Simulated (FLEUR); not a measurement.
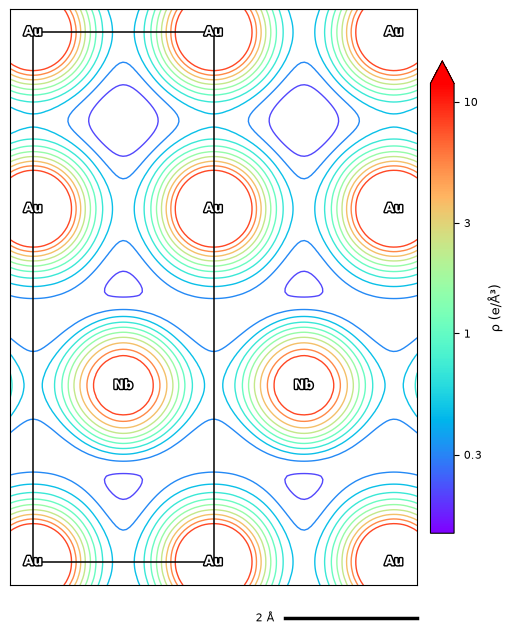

Figure. NbAu2. Total electron density on the (110) plane of the conventional cell.

Space group P6/mmm.

The calculation used FLEUR, Kohn-Sham DFT of a periodic cell, r2SCAN, all-electron.

### Describe what can be read from this map.

- The plane passes through Au and Nb nuclei.
- Au–Au (2.66 Å): ρ is about 0.44 e/Å³ halfway.
- Nb–Nb (2.72 Å): the density is about 0.43 e/Å³ at the midpoint.
- Nb–Au (2.99 Å): the density is about 0.25 e/Å³ at the midpoint.
- Au–Au (2.72 Å): ρ is about 0.4 e/Å³ halfway.
- Between the atoms the lowest density in this plane is 0.14 e/Å³.

Cost: the r2SCAN band structure behind this (3 atoms in its input) took 2 min of wall time on one thread of Arm Neoverse V2. The host was shared with other jobs, which can slow a run.
